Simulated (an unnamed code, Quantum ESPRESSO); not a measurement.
## Lattice dynamics of BeSe (F-43m) in two programs

Aim: the phonon dispersion of BeSe (F-43m), checked by a second program.

Main program and level: Quantum ESPRESSO 7.5; DFT LDA, scalar-relativistic, plane waves, GBRV ultrasoft pseudopotentials.

The database entry behind the starting cell differs from later determinations by our own check (about 1.3 % short), so it need not match the best structure at ambient conditions.

### 1. The structure

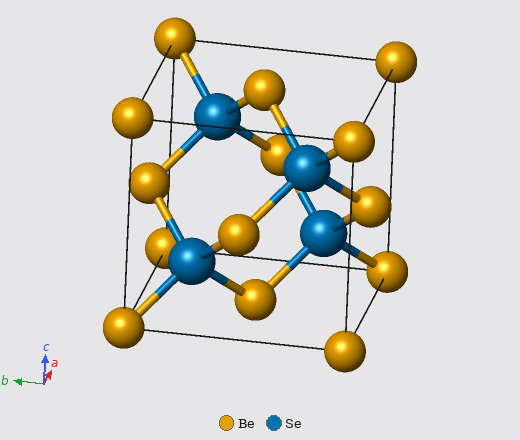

The cell as given, from a free direction (beryllium orange, selenium blue). This picture shows the conventional cell, with its axes. Bonds to atoms that aren't drawn are left out. Some periodic images of atoms are drawn too.

### 2. A probe with smearing

A cheap run with smearing and empty bands tells whether the crystal has a gap, which decides between fixed occupations and smearing later on.

File probe.in:

```
&CONTROL
  calculation = 'scf'
  prefix      = 'x'
  outdir      = './tmp'
  pseudo_dir  = './pseudo'
  tprnfor     = .true.
  tstress     = .true.
  verbosity   = 'high'
/
&SYSTEM
  ibrav       = 2
  celldm(1)   = 9.58091145
  nat         = 2
  ntyp        = 2
  ecutwfc     = 45.0
  ecutrho     = 270.0
  occupations = 'smearing'
  smearing    = 'gaussian'
  degauss     = 0.01
/
&ELECTRONS
  conv_thr         = 1.0d-07
  mixing_beta      = 0.7
  electron_maxstep = 100
/
ATOMIC_SPECIES
 Be      9.0122  Be.upf
 Se     78.9710  Se.upf
ATOMIC_POSITIONS crystal
 Be     0.000000000   0.000000000   0.000000000
 Se     0.250000000   0.250000000   0.250000000
K_POINTS automatic
 6 6 6 0 0 0
```

The run is started by

```bash
$ OMP_NUM_THREADS=1 mpirun -n 2 pw.x -nk 2 -in probe.in > probe.out
```

Log:

```text
[banners, grids, parts of the stress and lines that vanish by symmetry left out]
Program PWSCF v.7.5
     bravais-lattice index     =            2
     lattice parameter (alat)  =       9.5809  a.u.
[...]
kinetic-energy cutoff     =      45.0000  Ry
     charge density cutoff     =     270.0000  Ry
     scf convergence threshold =      1.0E-07
[...]
Exchange-correlation= SLA  PZ   NOGX NOGC
                           (   1   1   0   0   0   0   0)
[...]
24 Sym. Ops. (no inversion) found
[...]
(     0          1          0      )
                  (     0          0          1      )
[...]
(  0.0000000  1.0000000  0.0000000 )
                  (  0.0000000  0.0000000  1.0000000 )
[...]
(     1          0         -1      )
                  (     0          0         -1      )
[...]
(  0.0000000  1.0000000  0.0000000 )
[...]
(    -1          0          1      )
                  (    -1          0          0      )
[...]
(  0.0000000  0.0000000  1.0000000 )
                  (  0.0000000 -1.0000000  0.0000000 )
[...]
number of k points=    16  Gaussian smearing, width (Ry)=  0.0100
[...]
End of self-consistent calculation
[...]
the Fermi energy is     6.6895 ev
!    total energy              =     -71.30240572 Ry
[...]
convergence has been achieved in   5 iterations
[...]
atom    1 type  1   force =    -0.00000000   -0.00000000    0.00000000
     atom    2 type  2   force =     0.00000000    0.00000000   -0.00000000
[...]
Total force =     0.000000     Total SCF correction =     0.000000
[...]
total   stress  (Ry/bohr**3)                   (kbar)     P=        8.12
[...]
XML data file, charge density, pseudopotentials, collected wavefunctions

   JOB DONE.
```

The job ended after 6.4 s (2 MPI ranks of Arm Neoverse N1, shared host).

Read from the output:

| Property | Result |
| --- | --- |
| volume per atom | 16.29 Å³ |
| pressure | 0.8120 GPa |
| gap on the k-mesh | 2.371 eV |

A gap of 2.4 eV opens on this mesh, so the crystal is taken as an insulator; the start stands at 0.81 GPa.

### 3. Relaxing the cell and atoms

Frequencies change by per cents with a per cent of volume, so the structure is first brought to rest at this level of theory.

File relax.in:

```
&CONTROL
  calculation   = 'vc-relax'
  prefix        = 'x'
  outdir        = './tmp'
  pseudo_dir    = './pseudo'
  tprnfor       = .true.
  tstress       = .true.
  forc_conv_thr = 2.0d-05
  etot_conv_thr = 1.0d-07
  nstep         = 40
/
&SYSTEM
  ibrav       = 2
  celldm(1)   = 9.58091145
  nat         = 2
  ntyp        = 2
  ecutwfc     = 45.0
  ecutrho     = 270.0
  occupations = 'fixed'
  nbnd        = 7
/
&ELECTRONS
  conv_thr         = 1.0d-11
  mixing_beta      = 0.7
  electron_maxstep = 100
/
&IONS
/
&CELL
  press_conv_thr = 0.1
/
ATOMIC_SPECIES
 Be      9.0122  Be.upf
 Se     78.9710  Se.upf
ATOMIC_POSITIONS crystal
 Be     0.000000000   0.000000000   0.000000000
 Se     0.250000000   0.250000000   0.250000000
K_POINTS automatic
 8 8 8 0 0 0
```

The run is started by

```bash
$ OMP_NUM_THREADS=1 mpirun -n 2 pw.x -nk 2 -in relax.in > relax.out
```

Log:

```text
[banners, grids, parts of the stress and lines that vanish by symmetry left out]
[banner, memory and clock lines left out]
Program PWSCF v.7.5

[...]
kinetic-energy cutoff     =      45.0000  Ry
     charge density cutoff     =     270.0000  Ry
     scf convergence threshold =      1.0E-11
[...]
energy convergence thresh.=      1.0E-07
     force convergence thresh. =      2.0E-05
     press convergence thresh. =      1.0E-01
     Exchange-correlation= SLA  PZ   NOGX NOGC
                           (   1   1   0   0   0   0   0)
[...]
24 Sym. Ops. (no inversion) found
[...]
number of k points=    29
[...]
End of self-consistent calculation
[...]
highest occupied, lowest unoccupied level (ev):     5.6995    8.0719
!    total energy              =     -71.30274204 Ry
[...]
convergence has been achieved in   8 iterations
[...]
atom    1 type  1   force =    -0.00000000    0.00000000    0.00000000
     atom    2 type  2   force =     0.00000000    0.00000000    0.00000000
     Total force =     0.000000     Total SCF correction =     0.000000
[...]
total   stress  (Ry/bohr**3)                   (kbar)     P=        7.40
[...]
number of bfgs steps    =   0
[...]
CELL_PARAMETERS (alat=  9.58091145)
[...]
ATOMIC_POSITIONS (crystal)
Be               0.0000000000       -0.0000000000        0.0000000000
Se               0.2500000000        0.2500000000        0.2500000000
[...]
New effective cutoffs (rho, wfc):  268.98   44.88
[...]
End of self-consistent calculation
[...]
highest occupied, lowest unoccupied level (ev):     5.6543    8.0351
!    total energy              =     -71.30277459 Ry
[...]
convergence has been achieved in   5 iterations
[...]
atom    1 type  1   force =     0.00000000    0.00000000    0.00000000
     atom    2 type  2   force =    -0.00000000   -0.00000000   -0.00000000
     Total force =     0.000000     Total SCF correction =     0.000000
[...]
total   stress  (Ry/bohr**3)                   (kbar)     P=        4.13
[...]
number of bfgs steps    =   1
[...]
CELL_PARAMETERS (alat=  9.58091145)
[...]
ATOMIC_POSITIONS (crystal)
Be              -0.0000000000        0.0000000000       -0.0000000000
Se               0.2500000000        0.2500000000        0.2500000000
[...]
New effective cutoffs (rho, wfc):  268.24   44.76
[...]
End of self-consistent calculation
[...]
highest occupied, lowest unoccupied level (ev):     5.6047    7.9948
!    total energy              =     -71.30278928 Ry
[...]
convergence has been achieved in   7 iterations
[...]
atom    1 type  1   force =    -0.00000000   -0.00000000   -0.00000000
     atom    2 type  2   force =     0.00000000    0.00000000    0.00000000
     Total force =     0.000000     Total SCF correction =     0.000000
[...]
total   stress  (Ry/bohr**3)                   (kbar)     P=        0.59
[...]
number of bfgs steps    =   2
[...]
CELL_PARAMETERS (alat=  9.58091145)
[...]
ATOMIC_POSITIONS (crystal)
[...]
New effective cutoffs (rho, wfc):  268.11   44.74
[...]
End of self-consistent calculation
[...]
highest occupied, lowest unoccupied level (ev):     5.5964    7.9881
!    total energy              =     -71.30279134 Ry
[...]
convergence has been achieved in   6 iterations
[...]
atom    1 type  1   force =    -0.00000000   -0.00000000   -0.00000000
     atom    2 type  2   force =     0.00000000    0.00000000    0.00000000
     Total force =     0.000000     Total SCF correction =     0.000000
[...]
total   stress  (Ry/bohr**3)                   (kbar)     P=        0.00
[...]
number of bfgs steps    =   3
[...]
small trust_radius: resetting bfgs history
[...]
CELL_PARAMETERS (alat=  9.58091145)
[...]
ATOMIC_POSITIONS (crystal)
[...]
New effective cutoffs (rho, wfc):  268.11   44.74
[...]
End of self-consistent calculation
[...]
highest occupied, lowest unoccupied level (ev):     5.5964    7.9881
!    total energy              =     -71.30279134 Ry
[...]
convergence has been achieved in   2 iterations
[...]
atom    1 type  1   force =     0.00000000    0.00000000   -0.00000000
     atom    2 type  2   force =    -0.00000000   -0.00000000    0.00000000
     Total force =     0.000000     Total SCF correction =     0.000000
[...]
total   stress  (Ry/bohr**3)                   (kbar)     P=        0.00
[...]
bfgs converged in   5 scf cycles and   4 bfgs steps
[...]
End of BFGS Geometry Optimization
     Final enthalpy           =     -71.3027913384 Ry
     File ./tmp/x.bfgs deleted, as requested
[...]
CELL_PARAMETERS (alat=  9.58091145)
[...]
ATOMIC_POSITIONS (crystal)
Be              -0.0000000000       -0.0000000000        0.0000000000
Se               0.2500000000        0.2500000000        0.2500000000
[...]
Final scf calculation at the relaxed structure.
[...]
kinetic-energy cutoff     =      45.0000  Ry
     charge density cutoff     =     270.0000  Ry
     scf convergence threshold =      1.0E-13
[...]
press convergence thresh. =      1.0E-01
     Exchange-correlation= SLA  PZ   NOGX NOGC
                           (   1   1   0   0   0   0   0)
[...]
24 Sym. Ops. (no inversion) found
[...]
number of k points=    29
[...]
c_bands:  1 eigenvalues not converged
[...]
End of self-consistent calculation
[...]
highest occupied, lowest unoccupied level (ev):     5.5964    7.9881
!    total energy              =     -71.30279524 Ry
[...]
convergence has been achieved in  10 iterations
[...]
atom    1 type  1   force =    -0.00000000    0.00000000   -0.00000000
     atom    2 type  2   force =     0.00000000   -0.00000000    0.00000000
     Total force =     0.000000     Total SCF correction =     0.000000
[...]
total   stress  (Ry/bohr**3)                   (kbar)     P=        0.04
[...]
XML data file, charge density, pseudopotentials, collected wavefunctions
```

It took 49 s on 2 MPI ranks.

The steps of the relaxation:

```tsv
step	energy less that of the first step (eV)	largest force (eV/Å)	pressure (GPa)	volume (Å³)
1	0.0000	0.0000	0.74	32.58
2	-0.0004	0.0000	0.41	32.70
3	-0.0006	0.0000	0.06	32.84
4	-0.0007	0.0000	0.00	32.86
5	-0.0007	0.0000	0.00	32.86
6	-0.0007	0.0000	0.00	32.86
```

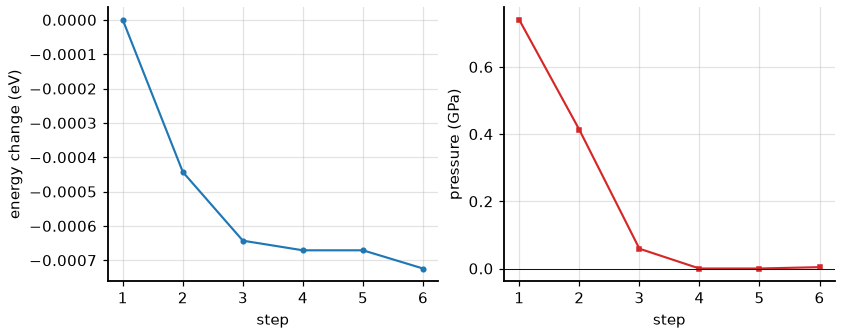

Energy and pressure along the relaxation.

```tsv
conventional cell, symmetrised	before	after	change
a (Å)	5.070	5.085	+0.3 %
b (Å)	5.070	5.085	+0.3 %
c (Å)	5.070	5.085	+0.3 %
volume (Å³/atom)	16.29	16.43	+0.9 %
```

The relaxed structure:

```cif
data_structure
_symmetry_space_group_name_H-M 'P 1'
_symmetry_Int_Tables_number 1
_cell_length_a 3.5953
_cell_length_b 3.5953
_cell_length_c 3.5953
_cell_angle_alpha 60.000
_cell_angle_beta 60.000
_cell_angle_gamma 60.000
_cell_volume 32.86
loop_
_atom_site_label
_atom_site_type_symbol
_atom_site_fract_x
_atom_site_fract_y
_atom_site_fract_z
_atom_site_occupancy
Be1 Be 0.00000 0.00000 0.00000 1
Se2 Se 0.25000 0.25000 0.25000 1
```

The last row of the table of steps is pw.x's closing run on a basis chosen anew for the final cell, so its energy can jump.

Numbers from this step:

```
volume per atom   : 16.43 Å³
pressure          : 0.004 GPa
gap on the k-mesh : 2.392 eV
```

The volume changes by +0.9 % from the cell with which this run began.

### 4. Self-consistent run for the response

Perturbation theory inherits every error of the wavefunctions, so the threshold is set near the limit of the arithmetic. With a gap, occupations are fixed, which also allows the response to an electric field.

File scf.in:

```
&CONTROL
  calculation = 'scf'
  prefix      = 'x'
  outdir      = './tmp'
  pseudo_dir  = './pseudo'
  tprnfor     = .true.
  tstress     = .true.
/
&SYSTEM
  ibrav       = 2
  celldm(1)   = 9.60846481
  nat         = 2
  ntyp        = 2
  ecutwfc     = 45.0
  ecutrho     = 270.0
  occupations = 'fixed'
  nbnd        = 7
/
&ELECTRONS
  conv_thr         = 1.0d-12
  mixing_beta      = 0.7
  electron_maxstep = 100
/
ATOMIC_SPECIES
 Be      9.0122  Be.upf
 Se     78.9710  Se.upf
ATOMIC_POSITIONS crystal
 Be     0.000000000   0.000000000   0.000000000
 Se     0.250000000   0.250000000   0.250000000
K_POINTS automatic
 8 8 8 0 0 0
```

The run is started by

```bash
$ OMP_NUM_THREADS=1 mpirun -n 2 pw.x -nk 2 -in scf.in > scf.out
```

Log:

```text
[banners, grids, parts of the stress and lines that vanish by symmetry left out]
[banner, memory and clock lines left out]
Program PWSCF v.7.5

[...]
kinetic-energy cutoff     =      45.0000  Ry
     charge density cutoff     =     270.0000  Ry
     scf convergence threshold =      1.0E-12
[...]
Exchange-correlation= SLA  PZ   NOGX NOGC
                           (   1   1   0   0   0   0   0)
[...]
24 Sym. Ops. (no inversion) found
[...]
number of k points=    29
[...]
c_bands:  1 eigenvalues not converged
[...]
End of self-consistent calculation
[...]
highest occupied, lowest unoccupied level (ev):     5.5964    7.9881
!    total energy              =     -71.30279524 Ry
[...]
convergence has been achieved in   9 iterations
[...]
atom    1 type  1   force =    -0.00000000   -0.00000000    0.00000000
     atom    2 type  2   force =     0.00000000    0.00000000   -0.00000000
     Total force =     0.000000     Total SCF correction =     0.000000
[...]
total   stress  (Ry/bohr**3)                   (kbar)     P=        0.04
[...]
XML data file, charge density, pseudopotentials, collected wavefunctions
```

The job ended after 13 s (2 MPI ranks).

The cell stands at 0.004 GPa, close enough for phonons.

(Part 1 of 4 ends here.)

[Host names and launcher messages were left out of these logs when they were recorded.]

[Logs are printed without paths, hosts, clocks, repeated set-up lines and the standing remarks that a program may print on its own settings, such as how far it seeks lower states.]

[Hosts, paths, dates, database ids (printed as entryN), source tags and the programs' standing remarks are cut or masked in the printed files.]
